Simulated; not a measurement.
## Geometry relaxation, with input and output: Mo$_{12}$C (part 1 of 2)

- system: Mo$_{12}$C (slab, 13 atoms in the cell)
- method: DFT PBE, scalar-relativistic, plane waves, PAW, PAW set soft_1, no spin polarisation

The structure derives from an entry of the Crystallography Open Database. The input holds or restrains some coordinates. Forces given for the steps count only the free coordinates. Figures and captions count atoms from 1; the log counts them from 0 in places.

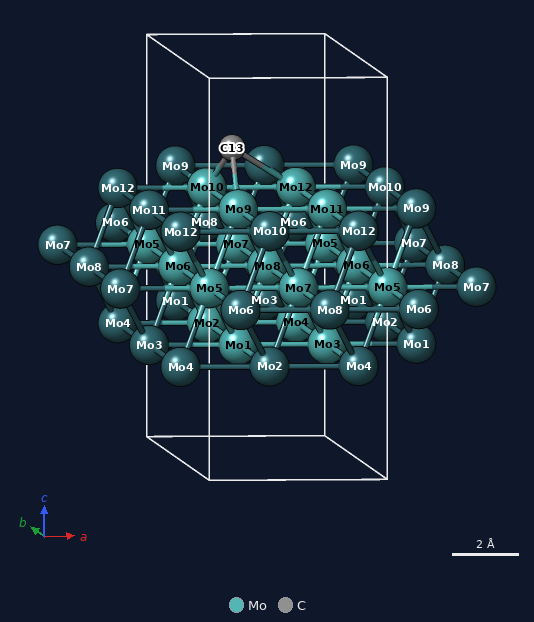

**Figure 1.** The starting structure (ball-and-stick view of the cell of the calculation, with the vacuum cut short, seen slightly off an axis; neighbours outside the cell are drawn fainter; atoms are numbered from 1 in the order of the input). An atom can appear more than once, as a periodic image.

Key numbers

```json
{"quantity": "outcome", "value": "converged under the restraints of the input"}
{"quantity": "electrons treated", "value": "172"}
{"quantity": "free energy", "value": "−59711.9235 eV"}
{"quantity": "work function, top face", "value": "5.49 eV"}
{"quantity": "work function, bottom face", "value": "4.66 eV"}
{"quantity": "Fermi energy", "value": "3.936 eV"}
{"quantity": "gap on the k-point mesh", "value": "none (metallic)"}
{"quantity": "final volume", "value": "559.62 Å³"}
{"quantity": "work function (upper face)", "value": "5.49 eV"}
{"quantity": "largest force (length of the vector) at the end, held atoms and coordinates included", "value": "2.934 eV/Å"}
{"quantity": "hardware", "value": "4 threads of Intel Xeon @ 2.50GHz (Skylake/Cascade Lake), 64 GiB of memory available, shared host"}
{"quantity": "wall time", "value": "65 s (CPU time 4.2 min)"}
{"quantity": "peak memory", "value": "1.7 GiB"}
```

The input
```yaml
crystal:
  lattice:
    - [5.4740909337, 0.0, 0.0]
    - [-1.8246969779, 5.1610224267, 0.0]
    - [0.0, 0.0, 19.8082441241]
  atoms:
    - { symbol: Mo, position: [0.25, 0.25, 0.2019361219] }
    - { symbol: Mo, position: [0.25, 0.75, 0.2019361219] }
    - { symbol: Mo, position: [0.75, 0.25, 0.2019361219] }
    - { symbol: Mo, position: [0.75, 0.75, 0.2019361219] }
    - { symbol: Mo, position: [0.0, 0.0, 0.3106875864] }
    - { symbol: Mo, position: [0.0, 0.5, 0.3106875864] }
    - { symbol: Mo, position: [0.5, 0.0, 0.3106875864] }
    - { symbol: Mo, position: [0.5, 0.5, 0.3106875864] }
    - { symbol: Mo, position: [0.25, 0.25, 0.4194336495] }
    - { symbol: Mo, position: [0.25, 0.75, 0.4194336495] }
    - { symbol: Mo, position: [0.75, 0.25, 0.4194336495] }
    - { symbol: Mo, position: [0.75, 0.75, 0.4194336495] }
    - { symbol: C, position: [0.3333333333, 0.5833333333, 0.4951596953] }
basis:
  ecutwfc: 420
kpoints:
  mp_grid: { grid: [5, 5, 1] }
hamiltonian:
  xc: pbe
  pseudopotentials: { kind: paw, paw: { folder: soft_1 } }
scf:
  occupations: { method: gaussian, width: 0.1 }
output:
  forces: true
  eigenvalues: true
relax:
  adjacent_minimum: "off"
  f_tol: 0.025
  max_steps: 16
  constraints:
    - { sites: [0, 1, 2, 3, 4, 5, 6, 7, 8, 9, 10, 11] }
    - { sites: [12], fix: xy }
efield:
  axis: 3
  dipole_correction: true
  ramp_width: 0.04
```

Launched with:
```bash
dft run input.yaml --threads 4 --pin off --max-ram 12288MiB --backend cpu --events-out ev --progress --plain --runs-dir out
```

Log
```
Engine: dft, x86_64-unknown-linux-gnu
Pseudopotentials: kind: paw
Pseudopotential: Mo, paw, valence charge 14, recommended cutoff 420 eV (normal), [file]
Pseudopotential: C, paw, valence charge 4, recommended cutoff 420 eV (normal), [file]
Functional definition: PBE
  parameter kappa = 0.804
  parameter beta = 0.06672455060314922
  exchange = pbe_x(kappa = kappa, mu = beta*pi^2/3)
  correlation = pbe_c(beta = beta)
Crystal: 13 atoms, lattice volume = 559.621 Å³
Basis set: ecut = 420 eV, 10923 PW (Γ), exchange–correlation on 80×80×270 points (8 copies of the dense FFT grid, shifted against one another)
Bands: 104, of which v1, the nominal top of the filled ones, is band 86 counted from 1 (85 counted from 0)
Symmetry: 1 space group operations
Space group: P1 (ITA 1), of the structure as read, at distance tolerance 8.2e-5 Å
k-points: 13 of 25 (time reversal used)
Non-local potential: Mo, projectors of the file, l = 0: 3, l = 1: 2, l = 2: 2, l = 3: 1
Non-local potential: C, projectors of the file, l = 0: 2, l = 1: 2, l = 2: 1
PAW form: soft (Blöchl's): semilocal exchange-correlation on the pseudo side does not see the compensation charge
PAW one-centre angular grid: Mo, 590 points (default); XC on 64 Gauss nodes
PAW one-centre angular grid: C, 110 points (default); XC on 64 Gauss nodes
Initial density: superposition of atomic densities (neutral atoms: chi_scale 0, normalization atom)
Initial wavefunctions: pseudopotential atomic-orbital guess
Functional: x = pbe(κ = 0.804, μ = 0.2195149727645171), c = pbe(β = 0.06672455060314922)
SCF iter   1: F=—  HF=-59722.879619 eV  |F-HF|=—  |Δ(HF+E_count)|=         —  Δρ=6.99e-2  dr2=6.00e1  ethr=3.10e-3  p=-0.000 e·Å  D=-7.77e-8 V/Å  ΔV_dip=0.00 eV  dr2_dipole=7.78e0  V_vac-E_F(+/−)=6.19/6.19 eV  ⟨swp⟩=9.8  Hψ=6813  notcnv=0
efield: sawtooth ramp at fractional position 0.8285 (placed from the atoms, in the widest stretch of the axis that holds none; the zero of the levels goes with the place), width 0.0400; the density the first Hamiltonian is built on has a dipole p = -0.000 e·Å; the dipole correction subtracts the counter field D = -7.77e-8 V/Å, which shifts the + side's vacuum level by +0.00 eV against the − side's; the planar-averaged density in the ramp window peaks in size at 6.6e-7 e/Å³
preconditioner: auto → LDOS  [metal: Δε(μ)=0.023 eV  Ē_g=4.503 eV  σ=0.100 eV  W_gap=0.13  n_scr=94 (ndim 8)  ℏωp=13.7 eV  f_vac=0.555  D(μ)=15.77/eV (n_scr^D=94)  β→1.0]
SCF iter   2: F=—  HF=-59714.915510 eV  |F-HF|=—  |Δ(HF+E_count)|=    7.96e0  Δρ=4.69e-2  dr2=1.86e1  ethr=3.10e-3  p=-0.104 e·Å  D=-3.36e-2 V/Å  ΔV_dip=0.67 eV  dr2_dipole=1.37e0  V_vac-E_F(+/−)=5.73/5.06 eV  ⟨swp⟩=4.0  Hψ=3542  notcnv=0  defer=103
SCF iter   3: F=—  HF=-59711.984817 eV  |F-HF|=—  |Δ(HF+E_count)|=    2.93e0  Δρ=9.33e-3  dr2=1.09e0  ethr=3.10e-3  p=-0.093 e·Å  D=-3.00e-2 V/Å  ΔV_dip=0.60 eV  dr2_dipole=1.07e-1  V_vac-E_F(+/−)=5.76/5.16 eV  ⟨swp⟩=3.0  Hψ=3416  notcnv=0  defer=107
SCF iter   4: F=—  HF=-59711.833813 eV  |F-HF|=—  |Δ(HF+E_count)|=   1.51e-1  Δρ=2.94e-3  dr2=7.75e-2  ethr=6.33e-4  p=-0.121 e·Å  D=-3.93e-2 V/Å  ΔV_dip=0.78 eV  dr2_dipole=1.75e-3  V_vac-E_F(+/−)=5.70/4.92 eV  ⟨swp⟩=2.1  Hψ=2165  notcnv=0  defer=107
SCF iter   5: F=—  HF=-59711.821268 eV  |F-HF|=—  |Δ(HF+E_count)|=   1.25e-2  Δρ=1.06e-3  dr2=1.10e-2  ethr=4.50e-5  p=-0.135 e·Å  D=-4.35e-2 V/Å  ΔV_dip=0.86 eV  dr2_dipole=3.78e-5  V_vac-E_F(+/−)=5.69/4.83 eV  ⟨swp⟩=3.0  Hψ=2675  notcnv=0  defer=107
SCF iter   6: F=—  HF=-59711.822836 eV  |F-HF|=—  |Δ(HF+E_count)|=   1.57e-3  Δρ=4.37e-4  dr2=2.74e-3  ethr=6.40e-6  p=-0.142 e·Å  D=-4.58e-2 V/Å  ΔV_dip=0.91 eV  dr2_dipole=1.21e-6  V_vac-E_F(+/−)=5.67/4.76 eV  ⟨swp⟩=2.2  Hψ=1989  notcnv=0  defer=107
SCF iter   7: F=—  HF=-59711.823114 eV  |F-HF|=—  |Δ(HF+E_count)|=   2.78e-4  Δρ=1.31e-4  dr2=2.44e-4  ethr=1.59e-6  p=-0.148 e·Å  D=-4.78e-2 V/Å  ΔV_dip=0.95 eV  dr2_dipole=1.75e-5  V_vac-E_F(+/−)=5.65/4.71 eV  ⟨swp⟩=2.0  Hψ=1658  notcnv=0  defer=107
SCF iter   8: F=—  HF=-59711.823160 eV  |F-HF|=—  |Δ(HF+E_count)|=   4.58e-5  Δρ=6.71e-5  dr2=6.28e-5  ethr=1.42e-7  p=-0.151 e·Å  D=-4.89e-2 V/Å  ΔV_dip=0.97 eV  dr2_dipole=7.87e-7  V_vac-E_F(+/−)=5.65/4.68 eV  ⟨swp⟩=2.5  Hψ=2195  notcnv=0  defer=107
SCF iter   9: F=-59711.823169 eV  HF=-59711.823170 eV  |F-HF|=1.07e-6  |Δ(HF+E_count)|=   9.87e-6  Δρ=2.30e-5  dr2=5.32e-6  ethr=9.08e-9  p=-0.153 e·Å  D=-4.93e-2 V/Å  ΔV_dip=0.98 eV  dr2_dipole=5.28e-7  V_vac-E_F(+/−)=5.65/4.67 eV  ⟨swp⟩=15.0  Hψ=7696  notcnv=0
SCF 1 converged in 9 iterations: F = -59711.823169 eV  dr2 = 5.32e-6
  greatest PAW one-centre occupation: 0.999 electrons in one spin orbital (limit 2), on the Mo atom at site 4 (counted from 0), in its partial waves of l = 0
relax step   1: F+E_penalty+E_count = -59711.82316852 eV  Δ(F+E_penalty+E_count) = +0.000e0 eV  max|allowed force component| = 1.802e0 eV/Å  Δτ_max = 0.0000 Å  (9 SCF iters, dr2 threshold 1.56e-5 eV, accepted)
Initial density: handed on by an earlier stage of this run
Initial wavefunctions: those handed on with the density
iter 1 solved again at ethr=4.47e-5 eV; its pass at ethr=3.10e-3 eV (dr2=7.68e-2 eV) is discarded
SCF iter   1: F=—  HF=-59711.928045 eV  |F-HF|=—  |Δ(HF+E_count)|=         —  Δρ=2.67e-3  dr2=8.17e-2  ethr=4.47e-5  p=-0.153 e·Å  D=-4.93e-2 V/Å  ΔV_dip=0.98 eV  dr2_dipole=5.76e-3  V_vac-E_F(+/−)=5.65/4.67 eV  ⟨swp⟩=2.0  Hψ=3800  notcnv=0  defer=104
efield: sawtooth ramp at fractional position 0.8285 (handed on by an earlier solve), width 0.0400; the density the first Hamiltonian is built on has a dipole p = -0.153 e·Å; the dipole correction subtracts the counter field D = -4.93e-2 V/Å, which shifts the + side's vacuum level by +0.98 eV against the − side's; the planar-averaged density in the ramp window peaks in size at 2.4e-6 e/Å³
preconditioner: auto → LDOS  [metal: Δε(μ)=0.015 eV  Ē_g=3.937 eV  σ=0.100 eV  W_gap=0.08  n_scr=94 (ndim 8)  ℏωp=13.7 eV  f_vac=0.567  D(μ)=14.65/eV (n_scr^D=88)  β→1.0]
SCF iter   2: F=—  HF=-59711.923282 eV  |F-HF|=—  |Δ(HF+E_count)|=   4.76e-3  Δρ=1.96e-3  dr2=4.46e-2  ethr=4.47e-5  p=-0.137 e·Å  D=-4.44e-2 V/Å  ΔV_dip=0.88 eV  dr2_dipole=2.27e-3  V_vac-E_F(+/−)=5.54/4.66 eV  ⟨swp⟩=3.0  Hψ=2419  notcnv=0  defer=104
SCF iter   3: F=—  HF=-59711.915501 eV  |F-HF|=—  |Δ(HF+E_count)|=   7.78e-3  Δρ=4.09e-4  dr2=2.48e-3  ethr=2.59e-5  p=-0.139 e·Å  D=-4.51e-2 V/Å  ΔV_dip=0.89 eV  dr2_dipole=2.06e-4  V_vac-E_F(+/−)=5.56/4.67 eV  ⟨swp⟩=2.3  Hψ=1900  notcnv=0  defer=104
SCF iter   4: F=—  HF=-59711.915013 eV  |F-HF|=—  |Δ(HF+E_count)|=   4.88e-4  Δρ=9.93e-5  dr2=1.77e-4  ethr=1.44e-6  p=-0.138 e·Å  D=-4.46e-2 V/Å  ΔV_dip=0.88 eV  dr2_dipole=2.32e-5  V_vac-E_F(+/−)=5.55/4.66 eV  ⟨swp⟩=3.0  Hψ=2350  notcnv=0  defer=104
SCF iter   5: F=-59711.915013 eV  HF=-59711.915021 eV  |F-HF|=7.45e-6  |Δ(HF+E_count)|=   7.89e-6  Δρ=2.97e-5  dr2=1.37e-5  ethr=5.81e-8  p=-0.137 e·Å  D=-4.44e-2 V/Å  ΔV_dip=0.88 eV  dr2_dipole=2.10e-6  V_vac-E_F(+/−)=5.54/4.66 eV  ⟨swp⟩=11.2  Hψ=6681  notcnv=0
SCF 2 converged in 5 iterations: F = -59711.915013 eV  dr2 = 1.37e-5
relax step   2: F+E_penalty+E_count = -59711.91501322 eV  Δ(F+E_penalty+E_count) = -9.184e-2 eV  max|allowed force component| = 5.659e-1 eV/Å  Δτ_max = 0.0761 Å  (5 SCF iters, dr2 threshold 1.00e-4 eV, accepted)
SCF iter   1: F=—  HF=-59711.925719 eV  |F-HF|=—  |Δ(HF+E_count)|=         —  Δρ=1.16e-3  dr2=1.52e-2  ethr=8.40e-5  p=-0.137 e·Å  D=-4.44e-2 V/Å  ΔV_dip=0.88 eV  dr2_dipole=8.61e-4  V_vac-E_F(+/−)=5.54/4.66 eV  ⟨swp⟩=2.0  Hψ=2241  notcnv=0  defer=40
efield: sawtooth ramp at fractional position 0.8285 (handed on by an earlier solve), width 0.0400; the density the first Hamiltonian is built on has a dipole p = -0.137 e·Å; the dipole correction subtracts the counter field D = -4.44e-2 V/Å, which shifts the + side's vacuum level by +0.88 eV against the − side's; the planar-averaged density in the ramp window peaks in size at 2.6e-6 e/Å³
preconditioner: auto → LDOS  [metal: Δε(μ)=0.010 eV  Ē_g=3.941 eV  σ=0.100 eV  W_gap=0.05  n_scr=94 (ndim 8)  ℏωp=13.7 eV  f_vac=0.567  D(μ)=14.56/eV (n_scr^D=88)  β→1.0]
SCF iter   2: F=—  HF=-59711.924983 eV  |F-HF|=—  |Δ(HF+E_count)|=   7.35e-4  Δρ=8.29e-4  dr2=7.55e-3  ethr=8.86e-6  p=-0.130 e·Å  D=-4.20e-2 V/Å  ΔV_dip=0.83 eV  dr2_dipole=2.28e-4  V_vac-E_F(+/−)=5.49/4.66 eV  ⟨swp⟩=3.0  Hψ=2456  notcnv=0  defer=48
SCF iter   3: F=—  HF=-59711.923572 eV  |F-HF|=—  |Δ(HF+E_count)|=   1.41e-3  Δρ=1.72e-4  dr2=4.25e-4  ethr=4.39e-6  p=-0.131 e·Å  D=-4.23e-2 V/Å  ΔV_dip=0.84 eV  dr2_dipole=3.30e-5  V_vac-E_F(+/−)=5.50/4.66 eV  ⟨swp⟩=2.7  Hψ=2002  notcnv=0  defer=48
SCF iter   4: F=—  HF=-59711.923494 eV  |F-HF|=—  |Δ(HF+E_count)|=   7.81e-5  Δρ=4.40e-5  dr2=3.52e-5  ethr=2.47e-7  p=-0.130 e·Å  D=-4.22e-2 V/Å  ΔV_dip=0.84 eV  dr2_dipole=3.91e-6  V_vac-E_F(+/−)=5.50/4.66 eV  ⟨swp⟩=2.8  Hψ=2386  notcnv=0  defer=48
SCF iter   5: F=-59711.923496 eV  HF=-59711.923497 eV  |F-HF|=1.37e-6  |Δ(HF+E_count)|=   3.21e-6  Δρ=1.38e-5  dr2=3.05e-6  ethr=1.16e-8  p=-0.130 e·Å  D=-4.20e-2 V/Å  ΔV_dip=0.83 eV  dr2_dipole=3.00e-7  V_vac-E_F(+/−)=5.49/4.66 eV  ⟨swp⟩=12.0  Hψ=6173  notcnv=0
SCF 3 converged in 5 iterations: F = -59711.923496 eV  dr2 = 3.05e-6
relax step   3: F+E_penalty+E_count = -59711.92349596 eV  Δ(F+E_penalty+E_count) = -8.483e-3 eV  max|allowed force component| = 4.427e-2 eV/Å  Δτ_max = 0.0320 Å  (5 SCF iters, dr2 threshold 2.00e-5 eV, accepted)
SCF iter   1: F=—  HF=-59711.923184 eV  |F-HF|=—  |Δ(HF+E_count)|=         —  Δρ=8.67e-5  dr2=7.11e-5  ethr=4.57e-7  p=-0.130 e·Å  D=-4.20e-2 V/Å  ΔV_dip=0.83 eV  dr2_dipole=2.08e-6  V_vac-E_F(+/−)=5.49/4.66 eV  ⟨swp⟩=2.0  Hψ=2152  notcnv=0
efield: sawtooth ramp at fractional position 0.8285 (handed on by an earlier solve), width 0.0400; the density the first Hamiltonian is built on has a dipole p = -0.130 e·Å; the dipole correction subtracts the counter field D = -4.20e-2 V/Å, which shifts the + side's vacuum level by +0.83 eV against the − side's; the planar-averaged density in the ramp window peaks in size at 2.6e-6 e/Å³
preconditioner: auto → LDOS  [metal: Δε(μ)=0.011 eV  Ē_g=3.937 eV  σ=0.100 eV  W_gap=0.06  n_scr=94 (ndim 8)  ℏωp=13.7 eV  f_vac=0.568  D(μ)=14.60/eV (n_scr^D=88)  β→1.0]
SCF iter   2: F=—  HF=-59711.923555 eV  |F-HF|=—  |Δ(HF+E_count)|=   3.70e-4  Δρ=5.98e-5  dr2=3.97e-5  ethr=4.13e-8  p=-0.130 e·Å  D=-4.21e-2 V/Å  ΔV_dip=0.83 eV  dr2_dipole=1.94e-6  V_vac-E_F(+/−)=5.49/4.66 eV  ⟨swp⟩=3.0  Hψ=2475  notcnv=0
SCF iter   3: F=—  HF=-59711.923549 eV  |F-HF|=—  |Δ(HF+E_count)|=   5.72e-6  Δρ=1.08e-5  dr2=1.19e-6  ethr=2.31e-8  p=-0.130 e·Å  D=-4.21e-2 V/Å  ΔV_dip=0.83 eV  dr2_dipole=2.55e-8  V_vac-E_F(+/−)=5.49/4.66 eV  ⟨swp⟩=2.4  Hψ=1838  notcnv=0
SCF iter   4: F=-59711.923549 eV  HF=-59711.923549 eV  |F-HF|=6.90e-9  |Δ(HF+E_count)|=   1.27e-7  Δρ=2.83e-6  dr2=7.66e-8  ethr=5.81e-11  p=-0.130 e·Å  D=-4.21e-2 V/Å  ΔV_dip=0.83 eV  dr2_dipole=5.39e-10  V_vac-E_F(+/−)=5.49/4.66 eV  ⟨swp⟩=7.2  Hψ=7186  notcnv=0
SCF 4 converged in 4 iterations: F = -59711.923549 eV  dr2 = 7.66e-8
relax step   4: F+E_penalty+E_count = -59711.92354868 eV  Δ(F+E_penalty+E_count) = -5.272e-5 eV  max|allowed force component| = 8.702e-4 eV/Å  Δτ_max = 0.0023 Å  (4 SCF iters, accepted)
```

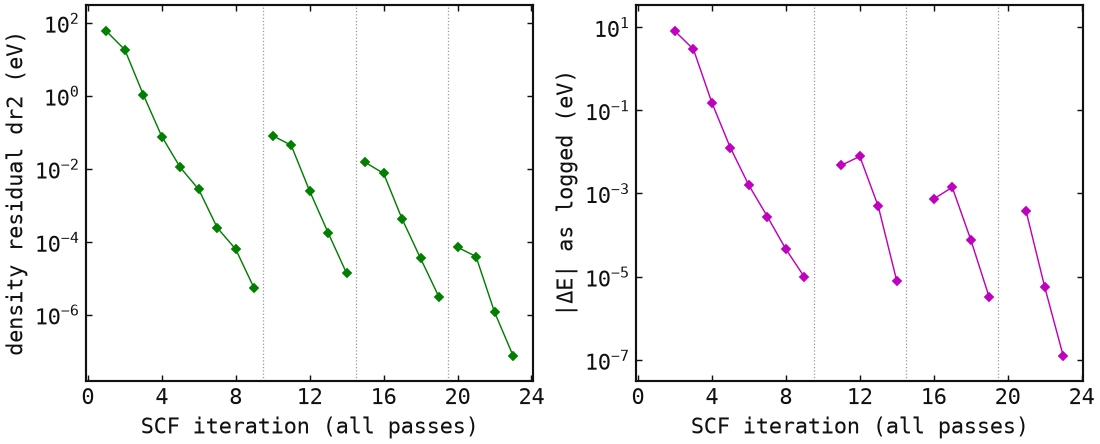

**Figure 2.** Convergence of the self-consistent field: density residual dr2 and size of the energy change against the SCF iteration. The dotted lines part the SCF passes of the relaxation: geometry steps, rejected trials and re-solves on a re-selected basis. The passes take 9, 5, 5 and 4 iterations.

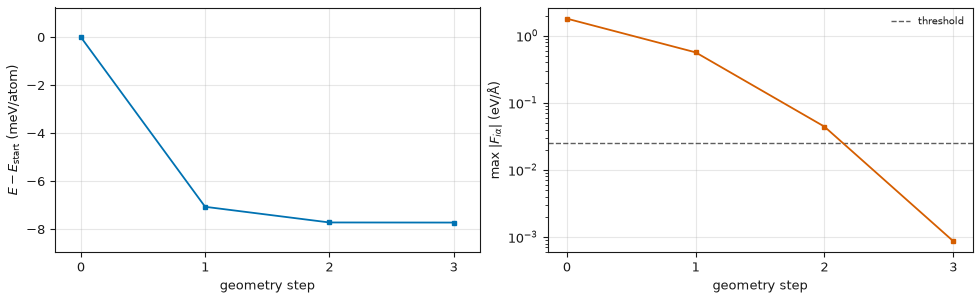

**Figure 3.** Progress of the restrained relaxation, step by step (the first geometry is step 0 here and step 1 in the log).

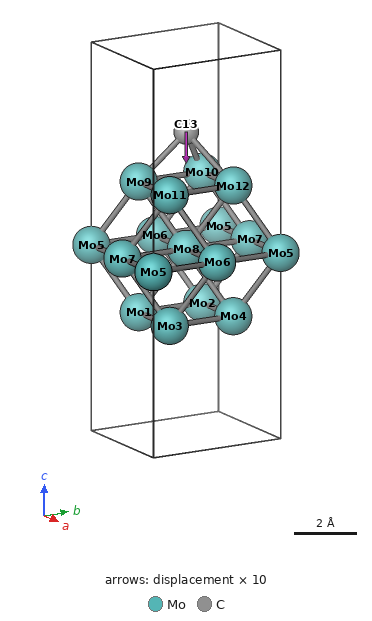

**Figure 4.** The starting structure with the displacements as pink arrows, magnified 10 times (ball-and-stick view of the cell of the calculation, with the vacuum cut short, seen slightly off an axis). The energy falls by 7.7 meV per atom in 3 geometry steps. The largest force component goes from 1.8 to 0.00087 eV/Å. C13 moves most: 0.11 Å. Mo stays in place. The cell stays as it was. Distances before and after: Mo10–C13 1.889 → 1.806 Å, Mo9–C13 2.288 → 2.220 Å, Mo12–C13 2.626 → 2.567 Å. Among the angles that change: Mo9–C13–Mo10 81.3° → 85.0°, Mo10–C13–Mo12 72.6° → 75.2°, Mo9–C13–Mo12 79.7° → 82.3°. (Atoms are counted from 1 in the order of the input.)
